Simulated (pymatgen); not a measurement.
# X-ray and neutron powder patterns of LiFeF₃

LiFeF₃, orthorhombic, space group Pnma (No. 62), a = 5.330 Å, b = 7.896 Å and c = 5.353 Å (computed by DFT). Both patterns were computed from this one structure by kinematic theory, for X-rays of 0.6199 Å and neutrons of 1.494 Å (nuclear scattering alone). The axis Q = 4π sin θ/λ doesn’t depend on the wavelength, so lines of the same planes stand at the same place.

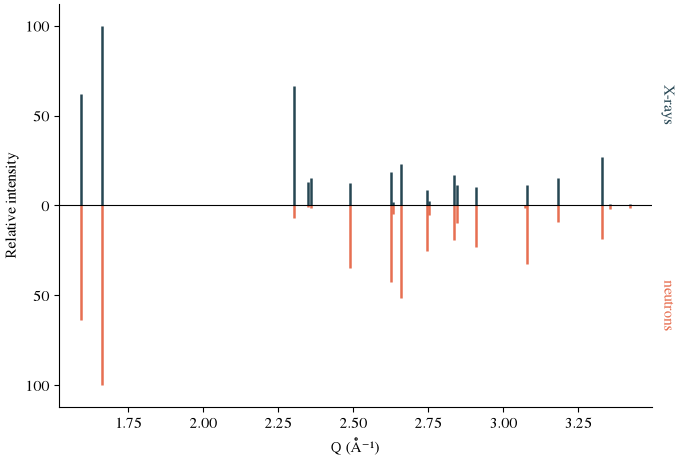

(101), at d = 3.777 Å, is the strongest line with both in the range shown. (031) goes from 23 % with X-rays to 51 % with neutrons. (121) goes from 67 % with X-rays to 7 % with neutrons. X-rays scatter from electrons, so Fe with 26 of them outweighs Li with 3, and the atoms' scattering falls off towards high Q. Neutrons scatter from nuclei, without such a fall-off, and with scattering lengths that have nothing to do with the number of electrons: 9.4 fm for Fe, 5.7 fm for F and −1.9 fm for Li. The negative sign of Li means a phase opposite to that of the other nuclei. The X-ray pattern was computed with the atoms at rest, the neutron pattern with B factors of 1.6 to 1.9 Å². Both patterns are scaled to their strongest line in the range shown; lines under about 0.5 % are missing. The run says nothing on whether this crystal structure is the stable one.

Wall times of the underlying runs (pymatgen, LiFeF3), all on 1 thread of Arm Neoverse N1, shared host:

| run | wall time |
| --- | --- |
| X-ray powder pattern | 6.6 s |
| neutron powder pattern | 2.5 s |
